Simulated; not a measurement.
# EuFe2As2: the cost of one run

Program: an electronic-structure code. Level of theory: DFT PBE, scalar-relativistic, plane waves, PAW. These are calculated values, not measurements.

## Step 1: The system as given

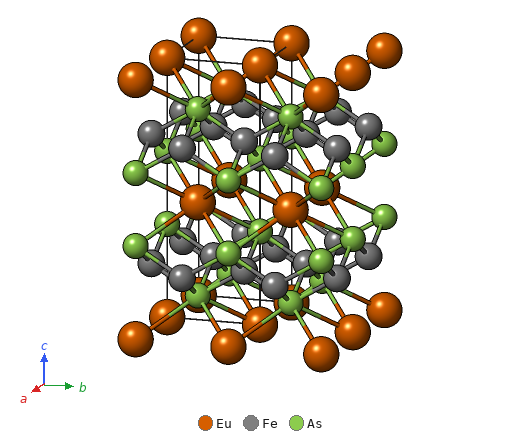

Start, viewed slightly off an axis; europium orange, iron grey, arsenic green. 2×2×1 cells are drawn. Atoms on the faces are drawn again on the opposite ones. The cell drawn here is the conventional one.

Structure file:

```
CELL_PARAMETERS angstrom
-1.98442 1.98442 5.40502
1.98442 -1.98442 5.40502
1.98442 1.98442 -5.40502
ATOMIC_POSITIONS crystal
Eu 0.00000 0.00000 0.00000
Fe 0.25000 0.75000 0.50000
Fe 0.75000 0.25000 0.50000
As 0.35922 0.35922 0.00000
As 0.64078 0.64078 0.00000
```

An earlier run at PBE left this cell at 17.028 Å³/atom and 0.00 GPa (14×14×14 mesh).

## Step 2: Ferrimagnetic, in the cell as typed

input.yaml

```yaml
crystal:
  lattice:
    - [-1.9844216477, 1.9844216477, 5.4050241963]
    - [1.9844216477, -1.9844216477, 5.4050241963]
    - [1.9844216477, 1.9844216477, -5.4050241963]
  atoms:
    - { symbol: Eu, position: [0.0, 0.0, 0.0], spin: 7.0 }
    - { symbol: Fe, position: [0.25, 0.75, 0.5], spin: -2.5 }
    - { symbol: Fe, position: [0.75, 0.25, 0.5], spin: -2.5 }
    - { symbol: As, position: [0.3592221229, 0.3592221229, 0.0] }
    - { symbol: As, position: [0.6407778771, 0.6407778771, 0.0] }
basis:
  ecutwfc: 420
  ecutrho_ratio: 4
kpoints:
  mp_grid: { grid: [14, 14, 14] }
hamiltonian:
  xc: pbe
  pseudopotentials: { kind: paw, frozen_core: stored }
scf:
  occupations: { method: gaussian, width: 0.05 }
  lower_state_search: "off"
output:
  forces: true
  stress: true
  eigenvalues: true
  populations: true
magnetization:
  spin_polarized: true
```

The run is started by

```bash
$ dft run input.yaml --threads 2 --pin off --max-ram 5120MiB --backend cpu --events-out ev --progress --plain --runs-dir out
```

**Question.** How long does this run take on 2 threads of Intel Xeon at 2.50GHz (Skylake/Cascade Lake), shared host, and how much memory does it need?

About 11 min, with a peak of 1.6 GiB.
